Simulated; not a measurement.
**WS₂: single-point calculation**

The run: single-point calculation of WS₂ (slab, 3 atoms in the cell). Method and program: DFT PBE, scalar-relativistic, plane waves, PAW; levels and slopes on a dense k mesh at the converged density, no spin polarisation.

The structure derives from an entry of the Crystallography Open Database. Figures and captions count atoms from 1; the log counts them from 0 in places.

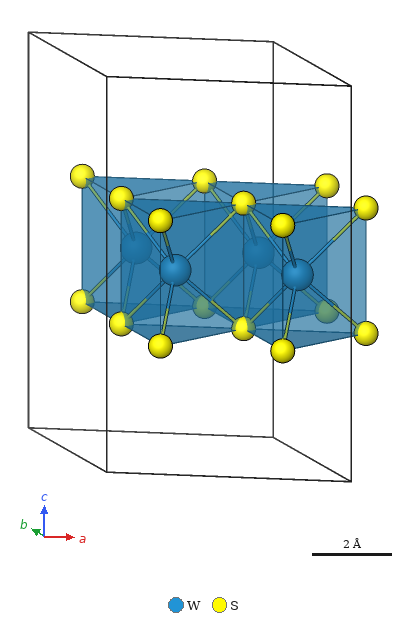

Fig. 1: The structure (polyhedral view of the 2 × 2 repeat of the cell, with the vacuum cut short, seen slightly off an axis; polyhedra are completed across the faces of the cell).

**Key numbers**

```json
{"quantity": "outcome", "value": "converged"}
{"quantity": "electrons treated", "value": "26"}
{"quantity": "free energy", "value": "−12191.3875 eV"}
{"quantity": "Fermi energy", "value": "1.546 eV"}
{"quantity": "gap on the k-point mesh", "value": "1.81 eV"}
{"quantity": "largest force (length of the vector)", "value": "0.935 eV/Å"}
{"quantity": "hardware", "value": "1 thread of Arm Neoverse V2, 24 GiB of memory available, shared host"}
{"quantity": "wall time", "value": "1.9 min"}
{"quantity": "peak memory", "value": "0.85 GiB"}
```

**Notes**

Spin–orbit coupling is left out, which matters for W.

**Input file**
```yaml
crystal:
  lattice:
    - [3.17999966, 0.0, 0.0]
    - [-1.58999983, 2.75396049, 0.0]
    - [0.0, 0.0, 16.25]
  atoms:
    - { symbol: W, position: [0.66666667, 0.33333333, 0.5] }
    - { symbol: S, position: [0.33333333, 0.66666667, 0.4] }
    - { symbol: S, position: [0.33333333, 0.66666667, 0.6] }
basis:
  ecutwfc: 420
kpoints:
  mp_grid: { grid: [24, 24, 1] }
hamiltonian:
  xc: pbe
scf:
  occupations: { method: gaussian, width: 0.05 }
output:
  forces: true
  eigenvalues: true
  eigenstates:
    nscf_kmesh: { grid: [72, 72, 1] }
    top_band: c6
    de_dk: true
    localisation: true
checkpoint:
  write: ck
  compress: false
  write_wavefunctions: false
  write_every: 100000
```

Run as:
```bash
dft run input.yaml --threads 1 --pin off --max-ram 3072MiB --backend cpu --events-out ev --progress --plain --runs-dir out
```

**Output**
```
Engine: dft, aarch64-unknown-linux-gnu
Pseudopotentials: kind: paw
Pseudopotential: W, paw, valence charge 14, recommended cutoff 420 eV (normal), W.paw
Pseudopotential: S, paw, valence charge 6, recommended cutoff 420 eV (normal), S.paw
Functional definition: PBE
  parameter kappa = 0.804
  parameter beta = 0.06672455060314922
  exchange = pbe_x(kappa = kappa, mu = beta*pi^2/3)
  correlation = pbe_c(beta = beta)
Crystal: 3 atoms, lattice volume = 142.311 Å³
Basis set: ecut = 420 eV, 2791 PW (Γ), exchange–correlation on 48×48×240 points (8 copies of the dense FFT grid, shifted against one another)
Bands: 17, of which v1, the nominal top of the filled ones, is band 13 counted from 1 (12 counted from 0)
Symmetry: 12 space group operations
Space group: P-6m2 (ITA 187), of the structure as read, at distance tolerance 5.2e-5 Å
k-points: 61 of 576 (time reversal used)
Non-local potential: W, projectors of the file, l = 0: 3, l = 1: 2, l = 2: 2, l = 3: 1
Non-local potential: S, projectors of the file, l = 0: 2, l = 1: 2, l = 2: 2
PAW form: soft (Blöchl's): semilocal exchange-correlation on the pseudo side does not see the compensation charge
PAW one-centre angular grid: W, 590 points (default); XC on 64 Gauss nodes
PAW one-centre angular grid: S, 110 points (default); XC on 64 Gauss nodes
Initial density: superposition of atomic densities (neutral atoms: chi_scale 0, normalization atom), corrected by the library's trained network
Initial wavefunctions: pseudopotential atomic-orbital guess
Functional: x = pbe(κ = 0.804, μ = 0.2195149727645171), c = pbe(β = 0.06672455060314922)
SCF iter   1: F=—  HF=-12191.380333 eV  |F-HF|=—  |Δ(HF+E_count)|=         —  Δρ=3.35e-3  dr2=1.26e-2  ethr=1.77e-3  ⟨swp⟩=8.9  Hψ=7060  notcnv=0
preconditioner: auto → none  [insulator: Δε(μ)=1.834 eV  Ē_g=8.461 eV  σ=0.050 eV  W_gap=1.00  n_scr=10 (ndim 8)  ℏωp=13.2 eV  f_vac=0.587  D(μ)=0.00/eV (n_scr^D=0)  ε∞_Penn≈3.4]
SCF iter   2: F=—  HF=-12191.389751 eV  |F-HF|=—  |Δ(HF+E_count)|=   9.42e-3  Δρ=2.95e-3  dr2=3.66e-2  ethr=4.84e-5  ⟨swp⟩=2.9  Hψ=2662  notcnv=0
SCF iter   3: F=—  HF=-12191.385956 eV  |F-HF|=—  |Δ(HF+E_count)|=   3.80e-3  Δρ=1.45e-3  dr2=3.59e-3  ethr=4.84e-5  ⟨swp⟩=2.0  Hψ=1705  notcnv=0
SCF iter   4: F=—  HF=-12191.387341 eV  |F-HF|=—  |Δ(HF+E_count)|=   1.38e-3  Δρ=3.61e-4  dr2=8.08e-5  ethr=1.38e-5  ⟨swp⟩=2.2  Hψ=1347  notcnv=0
SCF iter   5: F=—  HF=-12191.387513 eV  |F-HF|=—  |Δ(HF+E_count)|=   1.72e-4  Δρ=6.84e-5  dr2=3.01e-6  ethr=3.11e-7  ⟨swp⟩=2.4  Hψ=1845  notcnv=0
SCF iter   6: F=—  HF=-12191.387522 eV  |F-HF|=—  |Δ(HF+E_count)|=   9.58e-6  Δρ=1.21e-5  dr2=1.15e-7  ethr=1.16e-8  ⟨swp⟩=2.2  Hψ=1772  notcnv=0
SCF iter   7: F=—  HF=-12191.387471 eV  |F-HF|=—  |Δ(HF+E_count)|=   5.12e-5  Δρ=1.90e-6  dr2=3.76e-9  ethr=4.43e-10  ⟨swp⟩=2.6  Hψ=2152  notcnv=0
SCF iter   8: F=—  HF=-12191.387471 eV  |F-HF|=—  |Δ(HF+E_count)|=   1.86e-8  Δρ=4.93e-7  dr2=2.67e-10  ethr=1.45e-11  ⟨swp⟩=3.0  Hψ=2012  notcnv=0
SCF iter   9: F=—  HF=-12191.387471 eV  |F-HF|=—  |Δ(HF+E_count)|=   4.33e-9  Δρ=7.15e-8  dr2=1.47e-11  ethr=1.03e-12  ⟨swp⟩=2.3  Hψ=1566  notcnv=0
SCF iter  10: F=-12191.387471 eV  HF=-12191.387471 eV  |F-HF|=0.00e0  |Δ(HF+E_count)|=  5.46e-12  Δρ=1.36e-8  dr2=9.60e-14  ethr=1.00e-12  ⟨swp⟩=8.5  Hψ=6408  notcnv=0
SCF 1 converged in 10 iterations: F = -12191.387471 eV  dr2 = 9.60e-14
  greatest PAW one-centre occupation: 1.000 electrons in one spin orbital (limit 2), on the W atom at site 0 (counted from 0), in its partial waves of l = 0
```

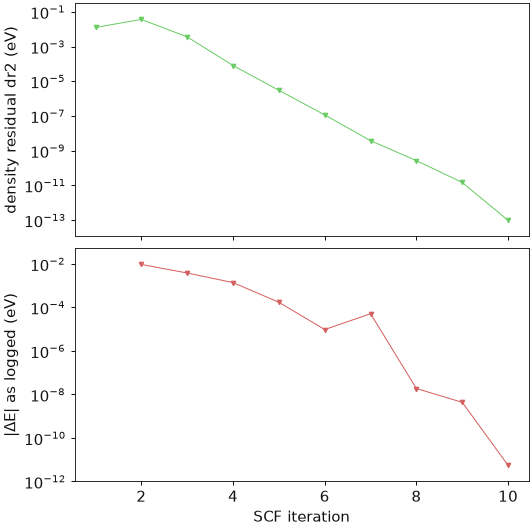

Fig. 2: Convergence of the self-consistent field: density residual dr2 and size of the energy change against the SCF iteration. The residual comes down, with one marked jump up, by a factor of about 3, at step 2.

```
NSCF: frozen V_eff on 469 k-points
SCF converged after 10 iterations
Free energy (F): -12191.387471 eV
Harris-Foulkes:  -12191.387471 eV  (|F-HF|=0.00e0)
Internal energy: -12191.387471 eV  (E = F + TS)
E sigma→0 (E₀):  -12191.387471 eV
Fermi energy:    1.545796 eV
--- Per-component energies (eV) ---
  E_band       = -456.461908
  E_kinetic    = 662.285145
  E_local      = -11433.366710  (includes V_loc(G=0)·N_el)
  E_nonlocal   = 57.116247
  E_hartree    = 5402.699071
  E_xc         = -460.678926
  E_vxc        = -413.054057  (∫ρ·V_xc dr)
  E_paw        = -9762.867851  (= ΣΔE_a)
  E_vpaw       = -134.840621  (= ΣTr[D̂ρ^β])
  E_aug_tail   = -0.000056  (compensation charges beyond the density's cutoff)
  E_ewald      = 3343.425610
  E_smearing   = -0.000000  (= −TS)
  E_closure    = 0.000000  (closes the sum)
  Σ components = -12191.387471   (vs F -12191.387471, Δ=0.00e0)
--- Forces (eV/Å), atoms counted from 1 ---
  atom   1  W      0.00000000    -0.00000000     0.00000000
  atom   2  S     -0.00000000     0.00000000     0.93511275
  atom   3  S     -0.00000000     0.00000000    -0.93511275
  max |Σ_I F_I| component: 2.31e-17 eV/Å
--- Band table (eV; the first three rows and the last of 61) ---
  k-point 0: bands = ["-73.4075", "-37.6641", "-37.4961", "-37.4961", "-13.9469", "-12.5174", "-5.6424", "-1.9249", "-1.9249", "-1.6445", "-0.7646", "-0.7646", "0.3536", "3.4733", "3.4733", "3.4790", "3.4790"]
  k-point 1: bands = ["-73.4072", "-37.6631", "-37.5017", "-37.4974", "-13.9187", "-12.5055", "-5.6067", "-2.0059", "-1.8972", "-1.7214", "-0.8121", "-0.7410", "0.3462", "3.3950", "3.4388", "3.4543", "3.5255"]
  k-point 2: bands = ["-73.4063", "-37.6601", "-37.5183", "-37.5012", "-13.8350", "-12.4702", "-5.5016", "-2.2324", "-1.9161", "-1.8158", "-0.9444", "-0.7110", "0.3172", "3.1899", "3.3673", "3.3862", "3.6701"]
  k-point 60: bands = ["-73.3888", "-37.7360", "-37.7084", "-37.5981", "-11.5345", "-11.4933", "-4.9358", "-4.6037", "-3.7354", "-3.1712", "-2.6296", "-1.8718", "0.6421", "2.6007", "3.6877", "4.4214", "5.9392"]
```

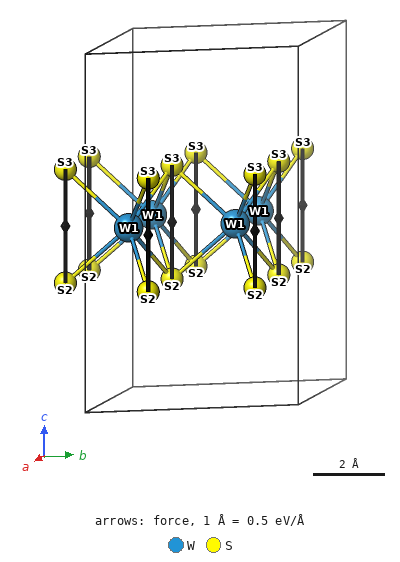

Fig. 3: Forces on the atoms as black arrows (ball-and-stick view of the 2 × 2 repeat of the cell, with the vacuum cut short, seen slightly off an axis; bonded neighbours outside the cell are drawn too; atoms are numbered from 1 in the order of the input). The largest act on S2, S3 (0.94 eV/Å). The geometry is not a stationary point of this energy.
